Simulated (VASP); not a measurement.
# InBi: electron bands

InBi (space group P4/nmm, No. 129), a = 5.135 Å and c = 4.895 Å. The bands below were computed with PBEsol in VASP (6 × 6 × 6 k-points). Zero is the Fermi level.

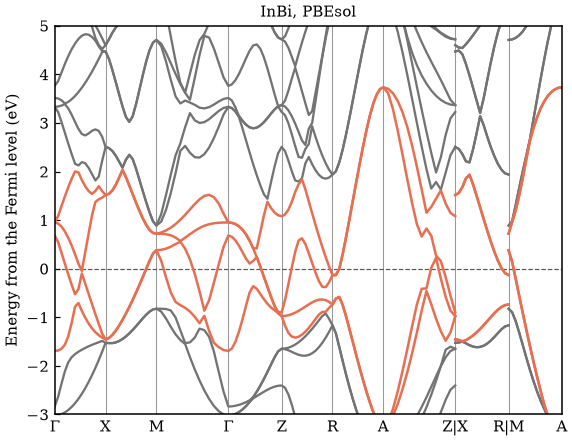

There is no gap: four bands pass through the Fermi level on the path. The lowest of them runs from −3.27 eV at A to 0.38 eV at M. Another, higher up, runs from −3.27 eV at A to 0.68 eV at Γ. The run leaves out spin–orbit coupling, which for Bi and In splits and shifts bands noticeably.

The run (VASP, SCF and bands, PBEsol, InBi, 4 atoms, k-mesh 6×6×6, cutoff 400 eV) took 97 s on 4 MPI ranks of AMD EPYC 7R43 (Zen 3), shared host.
